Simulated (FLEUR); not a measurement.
# V₃Pt: fixed-moment calculation

V₃Pt (space group Pm3̄m, No. 221), with a = 3.918 Å. The total spin moment was held at a series of values (the cell holds 4 atoms), calculated in FLEUR with the PBEsol functional (8 × 8 × 8 k-points). Energies count from the state without a moment.

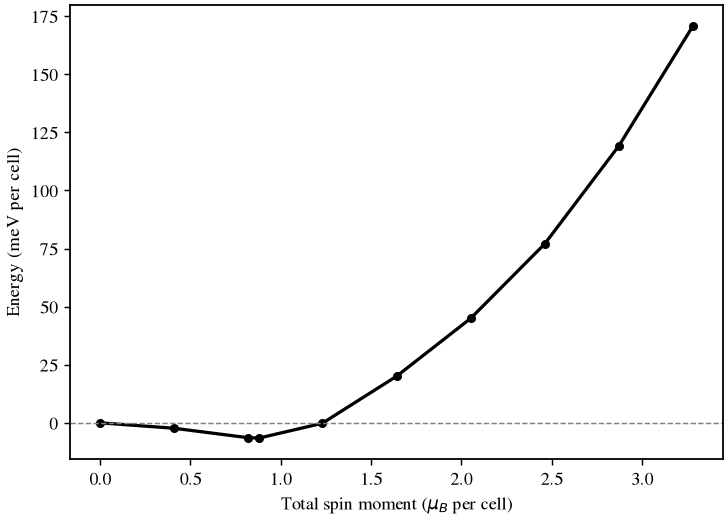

The curve falls from the start: without spin the crystal is unstable towards a moment, as by Stoner's criterion. A run with a free moment settles at 0.88 μB per cell. The lowest point of the curve is 6.53 meV below the state without spin. Antiferromagnetic orders need runs of their own, so this doesn't tell whether one of them lies lower.

Wall times in the study that this comes from, which may hold more runs than are used here (FLEUR, SCF, V3Pt, 4 atoms, k-mesh 8×8×8), all on 4 MPI ranks of Intel Xeon Platinum 8488C (Sapphire Rapids), shared host:

| level | runs | wall time |
| --- | --- | --- |
| PBEsol, LAPW, spin-polarised | 9 | 26 to 59 s each |
| PBEsol, LAPW | 1 | 21 s |
